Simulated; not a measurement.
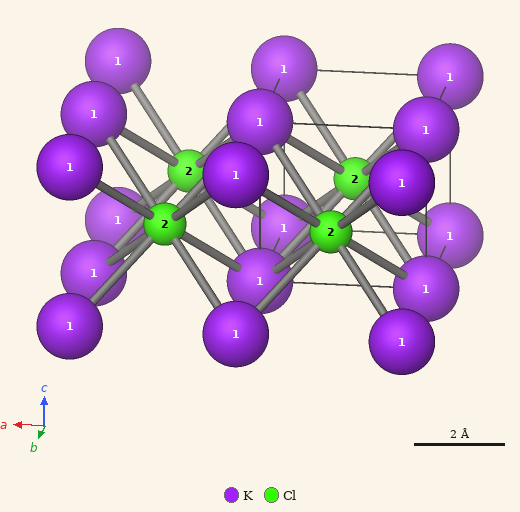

**Figure 1.** The structure as given in the input (ball-and-stick view of the cell of the calculation, repeated 2 × 2 × 1, seen at an oblique angle; atoms are numbered from 1 in the order of the input). An atom can appear more than once, as a periodic image. Near neighbours in the periodic cell (some may lie outside the picture): K has 8 Cl at 3.27 Å; Cl has 8 K at 3.27 Å.

# Single-point calculation, with input and output: KCl

System: KCl (2 atoms in the cell).
Method: DFT, r2SCAN, plane waves, PAW, no spin polarisation.

The structure derives from an entry of the Crystallography Open Database. The geometry comes from this level: r2SCAN. Figures and captions count atoms from 1; the log counts them from 0 in places.

The input
```yaml
crystal:
  lattice:
    - [3.7708085932, 0.0, 0.0]
    - [0.0, 3.7708085932, 0.0]
    - [0.0, 0.0, 3.7708085932]
  atoms:
    - { symbol: K, position: [0.0, 0.0, 0.0] }
    - { symbol: Cl, position: [0.5, 0.5, 0.5] }
kpoints:
  mp_grid: { grid: [6, 6, 6] }
hamiltonian:
  xc: r2scan
scf:
  occupations: { method: fixed }
  n_extra_bands: 4
output:
  forces: true
  stress: true
  eigenvalues: true
  write_density: true
  write_potential: true
  elf: true
  volumetric_format: npy
```

Hardware: 4 threads of Arm Neoverse V1, 112 GiB of memory available, shared host.

Run as:
```bash
dft run input.yaml --threads 4 --pin off --max-ram 3686MiB --backend cpu --events-out ev --progress --plain --runs-dir out
```

Log
```
scf.n_extra_bands = 4 over 8 filled bands (N_el = 16.0): the run solves 12 bands
Engine: dft, aarch64-unknown-linux-gnu
Pseudopotentials: kind: paw
Pseudopotential: K, paw, valence charge 9, recommended cutoff 500 eV (meta_gga), K.paw
Pseudopotential: Cl, paw, valence charge 7, recommended cutoff 500 eV (meta_gga), Cl.paw
Functional definition: r2SCAN
  parameter k0 = 0.174
  parameter k1 = 0.065
  parameter a1 = 4.9479
  exchange = r2scan_x(k0 = k0, k1 = k1, a1 = a1)
  correlation = r2scan_c
Crystal: 2 atoms, lattice volume = 53.617 Å³
Basis set: ecut = 500 eV, 1357 PW (Γ), exchange–correlation on 120×120×120 points (64 copies of the dense FFT grid, shifted against one another)
Bands: 12, of which v1, the nominal top of the filled ones, is band 8 counted from 1 (7 counted from 0)
Symmetry: 48 space group operations
Space group: Pm-3m (ITA 221), of the structure as read, at distance tolerance 3.8e-5 Å
k-points: 20 of 216
Non-local potential: K, projectors of the file, l = 0: 3, l = 1: 2, l = 2: 2
Non-local potential: Cl, projectors of the file, l = 0: 2, l = 1: 2, l = 2: 2
PAW form: soft (Blöchl's): semilocal exchange-correlation on the pseudo side does not see the compensation charge
PAW frozen core: K, regenerated for the run's functional (the file was generated under x = pbe(κ = 0.804, μ = 0.2195149727645171), c = pbe(β = 0.06672455060314922))
PAW frozen core: Cl, regenerated for the run's functional (the file was generated under x = pbe(κ = 0.804, μ = 0.2195149727645171), c = pbe(β = 0.06672455060314922))
PAW one-centre angular grid: K, 302 points (default); XC on 160 Gauss nodes
PAW one-centre angular grid: Cl, 302 points (default); XC on 160 Gauss nodes
Initial density: superposition of atomic densities (neutral atoms: chi_scale 0, normalization atom), corrected by the library's trained network
Initial wavefunctions: pseudopotential atomic-orbital guess
Functional: x = r2scan, c = r2scan; τ floored in thin density (d = 2e-4 eV/Å³)
SCF iter   1: F=—  HF=-2630.358746 eV  |F-HF|=—  |Δ(HF+E_count)|=         —  Δρ=4.28e-3  dr2=5.35e-3  dr2_τ=1.46e-3  ethr=1.77e-3  ⟨swp⟩=4.8  Hψ=1329  notcnv=0  defer=18
preconditioner: auto → none  [insulator: Δε(μ)=5.810 eV  Ē_g=16.307 eV  n_scr=6 (ndim 8)  ℏωp=19.0 eV  f_vac=0.003  ε∞_Penn≈2.4]
SCF iter   2: F=—  HF=-2630.374412 eV  |F-HF|=—  |Δ(HF+E_count)|=   1.57e-2  Δρ=1.75e-3  dr2=7.05e-4  dr2_τ=7.14e-5  ethr=3.34e-5  ⟨swp⟩=2.6  Hψ=601  notcnv=0  defer=34
SCF iter   3: F=—  HF=-2630.374465 eV  |F-HF|=—  |Δ(HF+E_count)|=   5.30e-5  Δρ=4.60e-4  dr2=4.78e-5  dr2_τ=1.07e-5  ethr=4.41e-6  ⟨swp⟩=2.8  Hψ=406  notcnv=0  defer=36
SCF iter   4: F=—  HF=-2630.374475 eV  |F-HF|=—  |Δ(HF+E_count)|=   1.01e-5  Δρ=8.33e-5  dr2=1.60e-6  dr2_τ=9.94e-7  ethr=2.98e-7  ⟨swp⟩=2.0  Hψ=307  notcnv=0  defer=17
iter 5 did not close the SCF: its close was put off for the readings that it lacked (scf_convergence_deferred on its scf_iter line)
SCF iter   5: F=-2630.374475 eV  HF=-2630.374475 eV  |F-HF|=2.83e-8  |Δ(HF+E_count)|=   6.16e-7  Δρ=1.17e-5  dr2=2.03e-8  dr2_τ=8.00e-9  ethr=1.00e-8  ⟨swp⟩=2.5  Hψ=376  notcnv=0  defer=21
SCF iter   6: F=-2630.374475 eV  HF=-2630.374475 eV  |F-HF|=5.52e-10  |Δ(HF+E_count)|=   3.12e-8  Δρ=1.58e-6  dr2=8.42e-10  dr2_τ=1.27e-10  ethr=1.27e-10  ⟨swp⟩=8.3  Hψ=1920  notcnv=0
SCF 1 converged in 6 iterations: F = -2630.374475 eV  dr2 = 8.42e-10
  greatest PAW one-centre occupation: 0.989 electrons in one spin orbital (limit 2), on the K atom at site 0 (counted from 0), in its partial waves of l = 0
SCF converged after 6 iterations
Free energy (F): -2630.374475 eV
Harris-Foulkes:  -2630.374475 eV  (|F-HF|=5.52e-10)
Internal energy: -2630.374475 eV  (E = F + TS)
E sigma→0 (E₀):  -2630.374475 eV
Fermi energy:    2.178096 eV
--- Per-component energies (eV) ---
  E_band       = -124.578891
  E_kinetic    = 415.724770
  E_local      = -735.215562  (includes V_loc(G=0)·N_el)
  E_nonlocal   = 40.787477
  E_hartree    = 239.325379
  E_xc         = -239.060437
  E_vxc        = -322.388562  (∫ρ·V_xc dr)
  E_paw        = -1454.410439  (= ΣΔE_a)
  E_vpaw       = -20.444621  (= ΣTr[D̂ρ^β])
  E_aug_tail   = 0.000031  (compensation charges beyond the density's cutoff)
  E_vtau       = 18.307440  (kinetic-family band-sum trace: ∫τ·v_τ [+ j·A + Jᵃ·Aᵃ] dr)
  E_ewald      = -897.193102
  E_core_change = -0.332592  (= ΣΔE_core)
  E_smearing   = -0.000000  (= −TS)
  E_closure    = 0.000000  (closes the sum)
  Σ components = -2630.374475   (vs F -2630.374475, Δ=0.00e0)
--- Forces (eV/Å), atoms counted from 1 ---
  atom   1  K     -0.00000000    -0.00000000    -0.00000000
  atom   2  Cl     0.00000000     0.00000000    -0.00000000
  max |Σ_I F_I| component: 6.41e-30 eV/Å
--- Stress (GPa, compression-positive) ---
        0.001730       0.000000       0.000000
       -0.000000       0.001730       0.000000
        0.000000      -0.000000       0.001730
  P = ⅓ Tr σ = 0.0017 GPa (0.017 kbar)
--- Band table (eV; the first three rows and the last of 20) ---
  k-point 0: bands = ["-26.8348", "-11.0494", "-9.4424", "-9.4424", "-9.4424", "1.9630", "1.9630", "1.9630", "7.9808", "9.2589", "9.2589", "13.6978"]
  k-point 1: bands = ["-26.8289", "-11.0835", "-9.4331", "-9.4331", "-9.4170", "1.4529", "1.9589", "1.9589", "8.6142", "9.5005", "9.8723", "13.6088"]
  k-point 2: bands = ["-26.8171", "-11.1572", "-9.4143", "-9.4143", "-9.3542", "0.6274", "1.9496", "1.9496", "9.9279", "10.1640", "11.0902", "13.5612"]
  k-point 19: bands = ["-26.7690", "-10.5751", "-9.6376", "-9.6376", "-9.6376", "0.7203", "0.7203", "0.7203", "11.7865", "11.7865", "11.7865", "13.1134"]
```

File rho_z.tsv
```
# z_ang	rho[e/angstrom^3]
# format = dft-planar-average/11
# lattice	3.770808593	0.000000000	0.000000000
# lattice	0.000000000	3.770808593	0.000000000
# lattice	0.000000000	0.000000000	3.770808593
# sites	2
# site	19	0.000000000	0.000000000	0.000000000
# site	17	1.885404297	1.885404297	1.885404297
0.000000	5.002138e-1
0.125694	4.869456e-1
0.251387	4.463140e-1
0.377081	3.807307e-1
0.502774	3.022192e-1
0.628468	2.294970e-1
0.754162	1.782803e-1
0.879855	1.555194e-1
1.005549	1.607418e-1
1.131243	1.897456e-1
1.256936	2.354206e-1
1.382630	2.848673e-1
1.508323	3.223807e-1
1.634017	3.399872e-1
1.759711	3.426276e-1
1.885404	3.415969e-1
2.011098	3.426276e-1
2.136792	3.399872e-1
2.262485	3.223807e-1
2.388179	2.848673e-1
2.513872	2.354206e-1
2.639566	1.897456e-1
2.765260	1.607418e-1
2.890953	1.555194e-1
3.016647	1.782803e-1
3.142340	2.294970e-1
3.268034	3.022192e-1
3.393728	3.807307e-1
3.519421	4.463140e-1
3.645115	4.869456e-1
```

File v_z.tsv
```
# z_ang	v_es[eV]	v_tot[eV]
# format = dft-planar-average/11
# xc	r2scan
# density_cutoff_ev	2000
# datasets	K=:simpson_from_first_knot:soft:shift=0	Cl=:simpson_from_first_knot:soft:shift=0
# lattice	3.770808593	0.000000000	0.000000000
# lattice	0.000000000	3.770808593	0.000000000
# lattice	0.000000000	0.000000000	3.770808593
# sites	2
# site	19	0.000000000	0.000000000	0.000000000
# site	17	1.885404297	1.885404297	1.885404297
0.000000	-6.850408e-1	-1.014518e1
0.125694	-4.841556e-1	-9.924974e0
0.251387	1.082671e-1	-8.946546e0
0.377081	1.050955e0	-7.520639e0
0.502774	2.253312e0	-6.071108e0
0.628468	3.548220e0	-4.584485e0
0.754162	4.706231e0	-3.293053e0
0.879855	5.501907e0	-2.392109e0
1.005549	5.792495e0	-2.157991e0
1.131243	5.479723e0	-2.642253e0
1.256936	4.645050e0	-3.869614e0
1.382630	3.568368e0	-5.526269e0
1.508323	2.522393e0	-7.032251e0
1.634017	1.681497e0	-8.189327e0
1.759711	1.136464e0	-8.938235e0
1.885404	9.471149e-1	-9.205906e0
2.011098	1.136464e0	-8.938235e0
2.136792	1.681497e0	-8.189327e0
2.262485	2.522393e0	-7.032251e0
2.388179	3.568368e0	-5.526269e0
2.513872	4.645050e0	-3.869614e0
2.639566	5.479723e0	-2.642253e0
2.765260	5.792495e0	-2.157991e0
2.890953	5.501907e0	-2.392109e0
3.016647	4.706231e0	-3.293053e0
3.142340	3.548220e0	-4.584485e0
3.268034	2.253312e0	-6.071108e0
3.393728	1.050955e0	-7.520639e0
3.519421	1.082671e-1	-8.946546e0
3.645115	-4.841556e-1	-9.924974e0
```

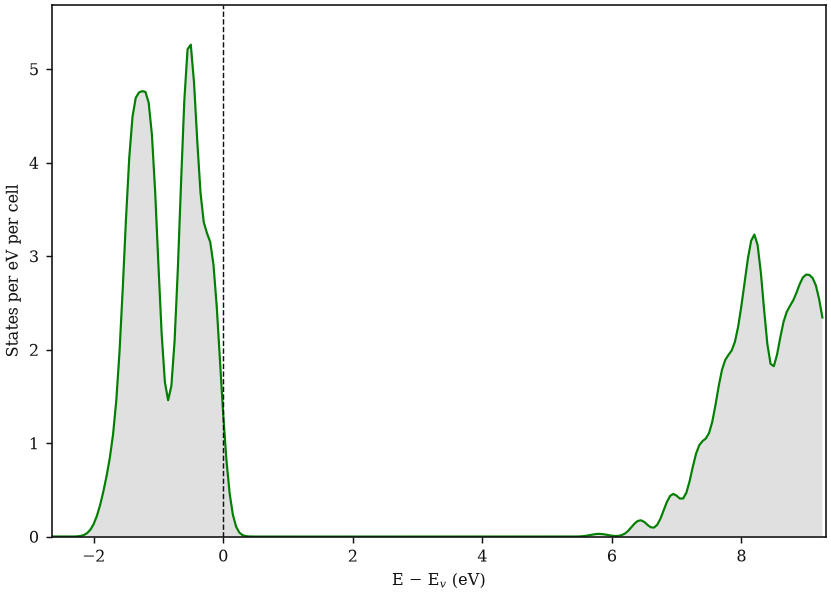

**Figure 2.** Density of states (the curve is built from the levels of the k mesh with Gaussians 0.3 eV wide, which also blur the band edges), with energies from the valence-band top. There is a gap of 5.80 eV on the k-point mesh. Small ripples come from the finite k-point mesh.

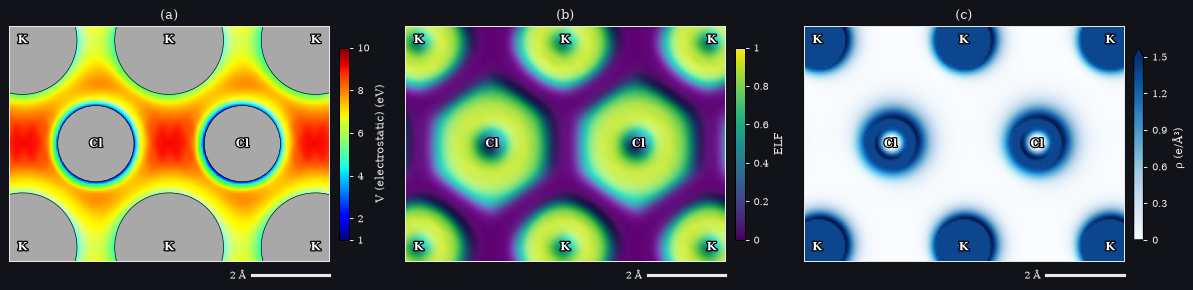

**Figure 3.** (a) electrostatic potential (local pseudopotential plus Hartree) felt by an electron; (b) electron localisation function; (c) valence charge density (pseudo) on the (011̄) plane of the conventional cell. Grey discs, where drawn, cover atomic cores. The section cuts through K and Cl sites. K–Cl (3.27 Å): ρ is about 0.07 e/Å³ halfway; the ELF is about 0.05 at the midpoint, as expected for two separate closed shells. Away from the nuclei the density in this plane falls to 0.01 e/Å³ at its lowest. The strong features right at K lie inside the PAW spheres (semicore, d or f shells) and say nothing about bonding. Outside the cores the potential energy rises away from the atoms and is highest about 1.9 Å from the nearest atoms; outside the discs it spans about 7 eV, and its zero is arbitrary. The fields are those of the smooth PAW valence density.

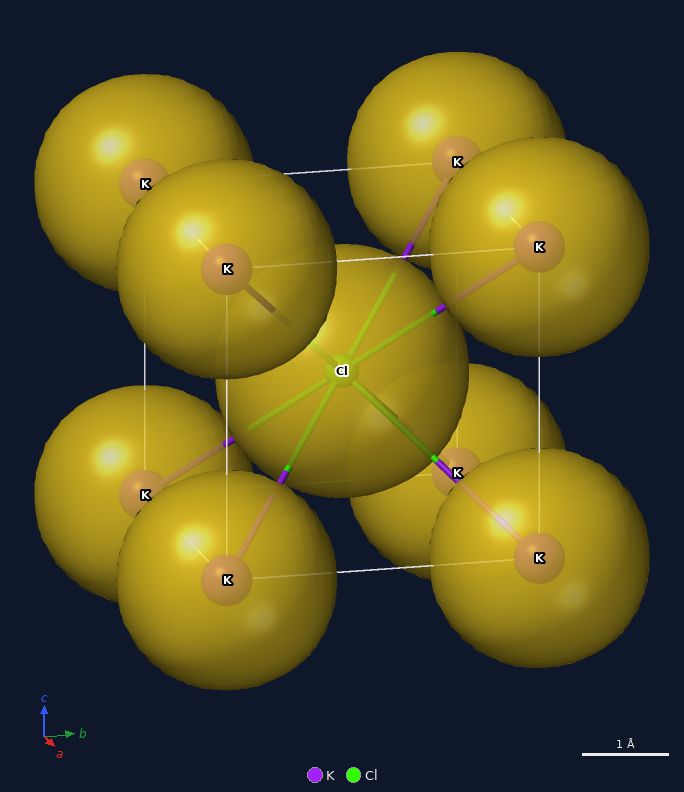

**Figure 4.** Isosurface of the valence charge density (pseudo) at 0.1 e/Å³ (yellow), seen slightly off an axis. Sticks mark near contacts. The outline is the cell set on symmetry axes. At this value the density breaks into separate islands; it holds about 90 % of the electrons treated as valence (semicore included). It is pinched off along the K–Cl (3.27 Å) contacts. On the grid the lowest density along these lines, outside the cores, is 0.06 e/Å³ (K–Cl, 3.27 Å).

Summary

- outcome: converged
- space group (tolerance 0.01 Å): Pm-3m (221)
- electrons treated: 16
- free energy: −2630.3745 eV
- Fermi energy: 2.178 eV
- gap on the k-point mesh: 5.80 eV
- pressure: 0.00 GPa
- largest force (length of the vector): under 0.001 eV/Å
- wall time: 1.2 s (CPU time 3.8 s)
- peak memory: 0.41 GiB
